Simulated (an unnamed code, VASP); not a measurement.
# RbBeBr3 in two plane-wave programs

Wanted: the spread between two codes on one cell, functional and k mesh. The cell is invented: As first built, before any earlier steps moved the atoms (in the runner's words): it takes the RbCaBr3 structure with some of its atoms replaced by other elements, volume scaled by an estimate. It may not be a known or stable phase. The cell is taken from a series of VASP runs on this material, whose earlier steps may have relaxed, scaled or displaced it; both programs get it as it stands. Valence electrons are named where the data sets of a main pair hold unlike numbers.

Main program and level: unnamed code; plane waves, with VASP 6.6.1 beside it; band structure at PBE with D3(BJ) and single point at PBE with D3(BJ).

## 1. Set-up

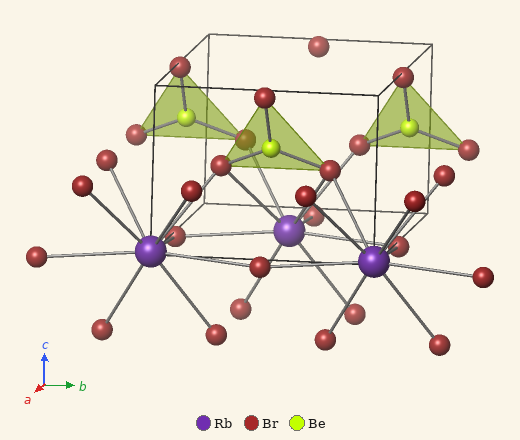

Start, viewed slightly off an axis; rubidium purple, bromine red, beryllium green. This picture shows the conventional cell, with its axes. Bonds to atoms that aren't drawn are left out. Some periodic images of atoms are drawn too.

## 2. The unnamed code: band structure, PBE with D3(BJ)

The unnamed code runs on its default PAW (the set named soft_2) files.

The same path points are solved in both programs, so levels can be compared one by one.

Contents of input.yaml:

```yaml
crystal:
  lattice:
    - [4.0228126012, -3.6671894619, 0.2571175012]
    - [4.0228126012, 3.6671894619, 0.2571175012]
    - [0.3658341012, 0.0, 5.4384423269]
  atoms:
    - { symbol: Rb, position: [0.9936651526, 0.9936651526, 0.9832275554] }
    - { symbol: Br, position: [0.5340062116, 0.0455416199, 0.5221225855] }
    - { symbol: Br, position: [0.5345588049, 0.5345588049, 0.0335450837] }
    - { symbol: Br, position: [0.0455416199, 0.5340062116, 0.5221225855] }
    - { symbol: Be, position: [0.3875072112, 0.3875072112, 0.3756921898] }
hamiltonian:
  xc: pbe
  pseudopotentials: { kind: paw }
  dispersion: d3bj
kpoints:
  mp_grid: { grid: [5, 5, 5] }
  band_path:
    path:
      - [0.0, 0.0, 0.0]
      - [-0.1855, -0.1855, -0.24992]
      - [-0.40192, -0.40192, -0.54149]
      - [-0.45505, -0.45505, -0.63184]
      - [-0.43475, -0.43475, -0.64827]
      - [-0.42024, -0.42024, -0.66]
      - [-0.45746, -0.45746, -0.58534]
      - [-0.49468, -0.49468, -0.51067]
      - [-0.5, -0.5, -0.5]
      - [-0.52138, -0.47862, -0.5]
      - [-0.55879, -0.44121, -0.5]
      - [-0.39184, 0.39184, 0.5]
      - [-0.19592, 0.19592, 0.5]
      - [0.0, 0.0, 0.5]
      - [-0.16909, -0.16909, 0.47013]
      - [-0.40582, -0.40582, 0.42832]
      - [-0.51693, -0.51693, 0.31035]
      - [-0.55076, -0.55076, -0.03984]
      - [-0.57976, -0.57976, -0.34]
      - [-0.51014, 0.48986, -0.39632]
      - [-0.53044, 0.46956, -0.37989]
      - [-0.529, 0.471, -0.30016]
      - [-0.51208, 0.48792, -0.12507]
      - [-0.5, 0.5, 0.0]
      - [-0.26667, 0.26667, 0.0]
      - [-0.03333, 0.03333, 0.0]
      - [-0.13333, 0.0, -0.13333]
      - [-0.36667, 0.0, -0.36667]
      - [-0.46667, 0.0, 0.0]
      - [-0.23333, 0.0, 0.0]
      - [0.0, 0.0, 0.0]
    npoints: 1
scf:
  occupations: { method: fermi_dirac, width: 0.05 }
  n_extra_bands: 8
output:
  forces: true
  stress: true
  eigenvalues: true
  write_density: true
  write_potential: true
  elf: true
  volumetric_format: npy
```

Started as:

```
dft run input.yaml --threads 2 --pin off --max-ram 4608MiB --backend cpu --events-out ev --progress --plain --runs-dir out
```

Numbers of over 12 decimals in the logs are rounded to 6 here.

Output:

```text
scf.n_extra_bands = 8 over 16 filled bands (N_el = 32.0): the run solves 24 bands
Engine: dft, aarch64-unknown-linux-gnu
Pseudopotentials: kind: paw
Pseudopotential: Rb, paw, valence charge 9, recommended cutoff 420 eV (normal), Rb.paw
Pseudopotential: Br, paw, valence charge 7, recommended cutoff 420 eV (normal), Br.paw
Pseudopotential: Be, paw, valence charge 2, recommended cutoff 420 eV (normal), Be.paw
Functional definition: PBE
  parameter kappa = 0.804
  parameter beta = 0.066725
  exchange = pbe_x(kappa = kappa, mu = beta*pi^2/3)
  correlation = pbe_c(beta = beta)
Crystal: 5 atoms, lattice volume = 159.770 Å³
Basis set: ecut = 420 eV, 3123 PW (Γ), exchange–correlation on 80×80×80 points (8 copies of the dense FFT grid, shifted against one another)
Bands: 24, of which v1, the nominal top of the filled ones, is band 16 counted from 1 (15 counted from 0)
Symmetry: 2 space group operations
Space group: Cm (ITA 8), of the structure as read, at distance tolerance 5.4e-5 Å
k-points: 39 of 125 (time reversal used)
Non-local potential: Rb, projectors of the file, l = 0: 3, l = 1: 2, l = 2: 2
Non-local potential: Br, projectors of the file, l = 0: 2, l = 1: 2, l = 2: 2
Non-local potential: Be, projectors of the file, l = 0: 2, l = 1: 2, l = 2: 1
PAW form: soft (Blöchl's): semilocal exchange-correlation on the pseudo side does not see the compensation charge
PAW one-centre angular grid: Rb, 110 points (default); XC on 64 Gauss nodes
PAW one-centre angular grid: Br, 110 points (default); XC on 64 Gauss nodes
PAW one-centre angular grid: Be, 110 points (default); XC on 64 Gauss nodes
Initial density: superposition of atomic densities (neutral atoms: chi_scale 0, normalization atom), corrected by the library's trained network
Initial wavefunctions: pseudopotential atomic-orbital guess
Functional: x = pbe(κ = 0.804, μ = 0.219515), c = pbe(β = 0.066725)
SCF iter   1: F=—  HF=-11717.231768 eV  |F-HF|=—  |Δ(HF+E_count)|=         —  Δρ=6.17e-4  dr2=9.02e-4  ethr=1.77e-3  ⟨swp⟩=9.8  Hψ=5908  notcnv=0  defer=18
preconditioner: auto → Resta (q_TF=auto, 2.087 Å⁻¹)  ε∞=2.6  [insulator: Δε(μ)=4.098 eV  Ē_g=12.605 eV  σ=0.050 eV  W_gap=1.00  n_scr=26 (ndim 8)  ℏωp=16.1 eV  f_vac=0.024  D(μ)=0.00/eV (n_scr^D=0)  ε∞_Penn≈2.6]
SCF iter   2: F=—  HF=-11717.233336 eV  |F-HF|=—  |Δ(HF+E_count)|=   1.57e-3  Δρ=4.48e-4  dr2=3.26e-4  ethr=2.82e-6  ⟨swp⟩=3.1  Hψ=2244  notcnv=0  defer=55
SCF iter   3: F=—  HF=-11717.233482 eV  |F-HF|=—  |Δ(HF+E_count)|=   1.45e-4  Δρ=2.13e-4  dr2=7.71e-5  ethr=1.02e-6  ⟨swp⟩=2.8  Hψ=1486  notcnv=0  defer=55
SCF iter   4: F=—  HF=-11717.233608 eV  |F-HF|=—  |Δ(HF+E_count)|=   1.27e-4  Δρ=4.89e-5  dr2=4.57e-6  ethr=2.41e-7  ⟨swp⟩=2.0  Hψ=1413  notcnv=0  defer=55
SCF iter   5: F=—  HF=-11717.233611 eV  |F-HF|=—  |Δ(HF+E_count)|=   2.73e-6  Δρ=2.70e-5  dr2=1.32e-6  ethr=1.43e-8  ⟨swp⟩=2.4  Hψ=1299  notcnv=0  defer=55
SCF iter   6: F=-11717.233611 eV  HF=-11717.233611 eV  |F-HF|=2.22e-9  |Δ(HF+E_count)|=   7.00e-9  Δρ=1.96e-6  dr2=9.83e-9  ethr=3.13e-10  ⟨swp⟩=14.5  Hψ=8197  notcnv=0
SCF 1 converged in 6 iterations: F = -11717.233611 eV  dr2 = 9.83e-9
  greatest PAW one-centre occupation: 0.973 electrons in one spin orbital (limit 2), on the Rb atom at site 0 (counted from 0), in its partial waves of l = 0
NSCF: frozen V_eff on 31 k-points
SCF converged after 6 iterations
Free energy (F): -11717.233611 eV
Harris-Foulkes:  -11717.233611 eV  (|F-HF|=2.22e-9)
Internal energy: -11717.233611 eV  (E = F + TS)
E sigma→0 (E₀):  -11717.233611 eV
Fermi energy:    3.705821 eV
--- Per-component energies (eV) ---
  E_band       = -161.119151
  E_kinetic    = 612.611133
  E_local      = -1266.267395  (includes V_loc(G=0)·N_el)
  E_nonlocal   = 389.177226
  E_hartree    = 322.461968
  E_xc         = -943.975554
  E_vxc        = -468.392178  (∫ρ·V_xc dr)
  E_paw        = -9417.459231  (= ΣΔE_a)
  E_vpaw       = -73.172153  (= ΣTr[D̂ρ^β])
  E_aug_tail   = -0.000002  (compensation charges beyond the density's cutoff)
  E_ewald      = -1412.761354
  E_disp       = -1.020402  (pairwise vdW)
  E_smearing   = -0.000000  (= −TS)
  E_closure    = 0.000000  (closes the sum)
  Σ components = -11717.233611   (vs F -11717.233611, Δ=0.00e0)
--- Forces (eV/Å), atoms counted from 1 ---
  atom   1  Rb     0.00381292     0.00000000    -0.00280478
  atom   2  Br     0.00401606     0.01102347     0.00032530
  atom   3  Br    -0.01005879    -0.00000000     0.01332243
  atom   4  Br     0.00401606    -0.01102347     0.00032530
  atom   5  Be    -0.00178232    -0.00000000    -0.01116696
  max |Σ_I F_I| component: 3.93e-6 eV/Å
--- Stress (GPa, compression-positive) ---
        0.029036       0.000000       0.019918
        0.000000      -0.035933      -0.000000
        0.019918      -0.000000      -0.002683
  P = ⅓ Tr σ = -0.0032 GPa (-0.032 kbar)
--- Band table (eV; the first three rows and the last of 39) ---
  k-point 0: bands = [... 12 lower, 0.8607, 1.1475, 1.1547, 1.2861, 5.7270, 5.8912, 7.6530, 7.6550, ... 4 higher]
  k-point 1: bands = [... 12 lower, 0.7469, 1.0053, 1.0281, 1.1915, 6.0212, 6.4105, 7.8242, 8.0420, ... 4 higher]
  k-point 2: bands = [... 12 lower, 0.4752, 0.7388, 0.9635, 1.1166, 6.6319, 7.3802, 8.1674, 8.6546, ... 4 higher]
  k-point 38: bands = [... 12 lower, 0.6891, 1.3230, 1.3278, 1.5214, 6.6960, 8.2074, 8.4314, 8.6560, ... 4 higher]
```

The job ended after 23 s (2 threads of Arm Neoverse N1, shared host; peak memory 0.43 GiB; 46 s of CPU time).

Reading the cycles: dr2 is the Hartree energy of the density residual (eV), the measure of convergence; HF is the Harris–Foulkes estimate of the energy, which meets the free energy F at convergence.

## 3. VASP: band structure, PBE with D3(BJ)

The same cell, functional, mesh and smearing now go to VASP, with its own data sets.

Lines of VASP's logs that name or quote its potential files are left out.

Contents of INCAR:

```
SYSTEM = RbBeBr3
PREC = Accurate
ENCUT = 400
EDIFF = 1E-06
NELM = 100
ISMEAR = -1
SIGMA = 0.05
LREAL = .FALSE.
ALGO = Normal
GGA = PE
IVDW = 12
NBANDS = 31
LORBIT = 11
LWAVE = .FALSE.
LCHARG = .FALSE.
KPAR = 2
```

Contents of POSCAR:

```
RbBeBr3
1.0
    4.0228126012     -3.6671894619      0.2571175012
    4.0228126012      3.6671894619      0.2571175012
    0.3658341012      0.0000000000      5.4384423269
Rb Br Be
1 3 1
Direct
    0.9936651526      0.9936651526      0.9832275554
    0.5340062116      0.0455416199      0.5221225855
    0.5345588049      0.5345588049      0.0335450837
    0.0455416199      0.5340062116      0.5221225855
    0.3875072112      0.3875072112      0.3756921898
```

Contents of KPOINTS:

```
Automatic mesh
0
Gamma
5 5 5
0 0 0
```

Contents of KPOINTS_OPT:

```
Line mode
16
Line-mode
Reciprocal
  0.00000000   0.00000000   0.00000000 GAMMA
 -0.46375608  -0.46375608  -0.62479985 Y

 -0.46375608  -0.46375608  -0.62479985 Y
 -0.42024339  -0.42024339  -0.66000341 F

 -0.42024339  -0.42024339  -0.66000341 F
 -0.50000000  -0.50000000  -0.50000000 L

 -0.50000000  -0.50000000  -0.50000000 L
 -0.58016882  -0.41983118  -0.50000000 I

 -0.41983118   0.41983118   0.50000000 I1
  0.00000000   0.00000000   0.50000000 Z

  0.00000000   0.00000000   0.50000000 Z
 -0.50726876  -0.50726876   0.41040372 H

 -0.50726876  -0.50726876   0.41040372 H
 -0.57975661  -0.57975661  -0.33999659 F1

 -0.49273124   0.50726876  -0.41040372 H1
 -0.53624392   0.46375608  -0.37520015 Y1

 -0.53624392   0.46375608  -0.37520015 Y1
 -0.50000000   0.50000000   0.00000000 X

 -0.50000000   0.50000000   0.00000000 X
  0.00000000   0.00000000   0.00000000 GAMMA

  0.00000000   0.00000000   0.00000000 GAMMA
 -0.50000000   0.00000000  -0.50000000 N

 -0.50000000   0.00000000   0.00000000 M
  0.00000000   0.00000000   0.00000000 GAMMA
```

The projector-augmented-wave data sets are Rb_sv, Br and Be (PBE family, release 64).

Started as:

```
mpirun -np 2 vasp_std
```

Output:

```text
[banner, memory and clock lines left out]
running    2 mpi-ranks, on    1 nodes
 distrk:  each k-point on    1 cores,    2 groups
 distr:  one band on    1 cores,    1 groups

 POSCAR found type information on POSCAR RbBrBe
 POSCAR found :  3 types and       5 ions
 LDA part: xc-table for (Slater+PW92), standard interpolation
 POSCAR, INCAR and KPOINTS ok, starting setup
 FFT: planning ... GRIDC
 FFT: planning ... GRID_SOFT
 FFT: planning ... GRID
 WAVECAR not read
 entering main loop
       N       E                     dE             d eps       ncg     rms          rms(c)
DAV:   1     0.158697605022E+03    0.15870E+03   -0.10916E+04  2418   0.710E+02
DAV:   2    -0.341109125777E+01   -0.16211E+03   -0.15315E+03  3251   0.155E+02
DAV:   3    -0.162540921563E+02   -0.12843E+02   -0.12775E+02  3388   0.446E+01
DAV:   4    -0.165052602686E+02   -0.25117E+00   -0.25092E+00  3281   0.590E+00
DAV:   5    -0.165105865036E+02   -0.53262E-02   -0.53260E-02  3390   0.696E-01    0.603E+00
DAV:   6    -0.162209496095E+02    0.28964E+00   -0.26188E-01  3003   0.195E+00    0.321E+00
DAV:   7    -0.161673413144E+02    0.53608E-01   -0.24705E-01  3248   0.189E+00    0.943E-01
DAV:   8    -0.161738753727E+02   -0.65341E-02   -0.22326E-02  3043   0.617E-01    0.228E-01
DAV:   9    -0.161745046435E+02   -0.62927E-03   -0.12137E-03  3211   0.143E-01    0.760E-02
DAV:  10    -0.161748251898E+02   -0.32055E-03   -0.41188E-04  2769   0.949E-02    0.241E-02
DAV:  11    -0.161748395121E+02   -0.14322E-04   -0.28084E-05  3173   0.247E-02    0.230E-02
DAV:  12    -0.161748425919E+02   -0.30798E-05   -0.71442E-06  2878   0.117E-02    0.304E-03
DAV:  13    -0.161748431111E+02   -0.51919E-06   -0.64195E-07  2554   0.381E-03
   1 F= -.17194973E+02 E0= -.17194973E+02  d E =-.122505E-10
 Start KPOINTS_OPT (optional k-point list driver)
k-point batch [1-39\192]
       N       E                     dE             ncg
DAV:   1    -0.255699897694E+04   -0.27557E+05     2418
DAV:   2    -0.869547633704E+04   -0.61385E+04     3172
DAV:   3    -0.917304052398E+04   -0.47756E+03     3285
DAV:   4    -0.918310515841E+04   -0.10065E+02     3445
DAV:   5    -0.918327566727E+04   -0.17051E+00     3181
DAV:   6    -0.918328092217E+04   -0.52549E-02     3604
DAV:   7    -0.918328094283E+04   -0.20661E-04     3067
DAV:   8    -0.918328094308E+04   -0.24303E-06     2384
[...]
k-point batch [157-192\192]
       N       E                     dE             ncg
DAV:   1    -0.177334919460E+04   -0.12610E+05     2232
DAV:   2    -0.742257976183E+04   -0.56492E+04     2910
DAV:   3    -0.787457481453E+04   -0.45200E+03     3096
DAV:   4    -0.788310831200E+04   -0.85335E+01     3150
DAV:   5    -0.788326619614E+04   -0.15788E+00     3027
DAV:   6    -0.788327032612E+04   -0.41300E-02     3226
DAV:   7    -0.788327034545E+04   -0.19332E-04     2923
DAV:   8    -0.788327034568E+04   -0.22633E-06     2042
```

OUTCAR, selected parts (step 3):

```text
ion  position               nearest neighbor table
   1  0.994  0.994  0.983-   3 3.68   4 3.69   2 3.69   2 3.69   4 3.69   3 3.70   3 3.70   4 3.70
                             2 3.70   5 4.05
   2  0.534  0.046  0.522-   5 2.07   1 3.69   1 3.69   1 3.70
   3  0.535  0.535  0.034-   5 2.08   1 3.68   1 3.70   1 3.70
   4  0.046  0.534  0.522-   5 2.07   1 3.69   1 3.69   1 3.70
   5  0.388  0.388  0.376-   2 2.07   4 2.07   3 2.08   1 4.05

  LATTYP: Found a base centered monoclinic cell.
 ALAT       =     8.0620420822
 B/A-ratio  =     0.9097420789
 C/A-ratio  =     0.6760982986
 COS(beta)  =    -0.1306207096

 Subroutine GETGRP returns: Found  2 space group operations
 (whereof  2 operations were pure point group operations)

The static configuration has the point symmetry C_1h.

 Found     39 irreducible k-points:

   k-points           NKPTS =     39   k-points in BZ     NKDIM =     39   number of bands    NBANDS=     31

   dimension x,y,z NGX =    36 NGY =   36 NGZ =   36
   dimension x,y,z NGXF=    72 NGYF=   72 NGZF=   72

   ENCUT  =  400.0 eV  29.40 Ry    5.42 a.u.   8.89  8.89  8.89*2*pi/ulx,y,z

   NELECT =      32.0000    total number of electrons

 k-points in reciprocal lattice and weights: Automatic mesh
   0.00000000  0.00000000  0.00000000       0.008
   0.20000000 -0.00000000  0.00000000       0.032
   0.40000000 -0.00000000 -0.00000000       0.032
   0.20000000  0.20000000  0.00000000       0.016
   0.40000000  0.20000000  0.00000000       0.032
  -0.40000000  0.20000000  0.00000000       0.032
  -0.20000000  0.20000000  0.00000000       0.016
   0.40000000  0.40000000 -0.00000000       0.016
  -0.40000000  0.40000000  0.00000000       0.016
[...]
-0.20000000 -0.40000000  0.40000000       0.032
  -0.20000000 -0.20000000  0.40000000       0.016

 average (electrostatic) potential at core
       1 -38.1722       2 -64.6415       3 -64.6398       4 -64.6415       5 -39.5630

 E-fermi :   0.3954

 k-point     1 :       0.0000    0.0000    0.0000
  band No.  band energies     occupation
    ...
     12      -1.8256      2.00000
     13      -1.4925      2.00000
     14      -1.2058      2.00000
     15      -1.1985      2.00000
     16      -1.0656      2.00000
     17       3.3772      0.00000
     18       3.5388      0.00000
     19       5.2977      0.00000
     20       5.2997      0.00000
     21       5.4651      0.00000
    ...

 k-point     2 :       0.2000   -0.0000    0.0000
  band No.  band energies     occupation
    ...
     12      -1.8674      2.00000
     13      -1.6061      2.00000
     14      -1.3533      2.00000
     15      -1.3241      2.00000
     16      -1.1544      2.00000
     17       3.6721      0.00000
     18       4.0576      0.00000
     19       5.4725      0.00000
     20       5.6860      0.00000
     21       5.7261      0.00000
    ...

 k-point     3 :       0.4000   -0.0000   -0.0000
  band No.  band energies     occupation
    ...
     12      -1.9286      2.00000
     13      -1.8787      2.00000
     14      -1.6130      2.00000
     15      -1.3941      2.00000
     16      -1.2277      2.00000
     17       4.2847      0.00000
     18       5.0282      0.00000
     19       5.8175      0.00000
     20       6.2997      0.00000
     21       6.5263      0.00000
    ...

 Edisp (eV)   -1.02013

  Total       0.01675    -0.01776     0.00022     0.00000     0.00000    -0.00156
  in kB       0.16792    -0.17806     0.00222     0.00000     0.00000    -0.01560
  external pressure =       -0.00 kB  Pullay stress =        0.00 kB

  energy-cutoff  :      400.00
  volume of cell :      159.77
      direct lattice vectors                 reciprocal lattice vectors
     4.022812601 -3.667189462  0.257117501     0.124827838 -0.136344196 -0.008396941
     4.022812601  3.667189462  0.257117501     0.124827838  0.136344196 -0.008396941
     0.365834101  0.000000000  5.438442327    -0.011803167  0.000000000  0.184670157

 POSITION                                       TOTAL-FORCE (eV/Angst)
 -----------------------------------------------------------------------------------
      8.35436      0.00000      5.85820         0.004708     -0.000000     -0.002277
      2.52242     -1.79129      2.98855        -0.001783     -0.000924      0.004719
      4.31313      0.00000      0.45732        -0.003930     -0.000000      0.000844
      2.52242      1.79129      2.98855        -0.001783      0.000924      0.004719
      3.25518      0.00000      2.24245         0.002788     -0.000000     -0.008004
 -----------------------------------------------------------------------------------
    total drift:                               -0.000556      0.000000     -0.000207

  FREE ENERGIE OF THE ION-ELECTRON SYSTEM (eV)
  ---------------------------------------------------
  free  energy   TOTEN  =       -17.1949732646 eV

  energy  without entropy=      -17.1949732646  energy(sigma->0) =      -17.19497326

 total charge
# of ion       s       p       d       tot
------------------------------------------
    1        1.935   5.356   0.014   7.304
    2        1.607   3.305   0.013   4.925
    3        1.607   3.305   0.013   4.925
    4        1.607   3.305   0.013   4.925
    5        0.399   0.601   0.000   1.000
--------------------------------------------------
tot          7.153  15.873   0.054  23.080

[... 3 further parts left out ...]
```

Within 0.02 Å the cell has space group R3m; at a tight tolerance a small distortion makes it Cm. Spin-orbit coupling is off here; it would split degenerate levels, and it lifts a valence top of Br p states by about 0.1 eV. The path was typed for another setting of this lattice: F, F1, H, H1, X, Y and Y1 lie outside the first zone, so these labels don't mark the standard points and true extrema may be missed.

(Part 1 of 2 ends here.)

[Lines on the potential files, build, host, timing and source positions are cut from VASP's logs without a mark.]

[Logs are printed without paths, hosts, clocks, repeated set-up lines and the standing remarks that a program may print on its own settings, such as how far it seeks lower states.]

[Hosts, paths, dates, database ids (printed as entryN), source tags and the programs' standing remarks are cut or masked in the printed files.]
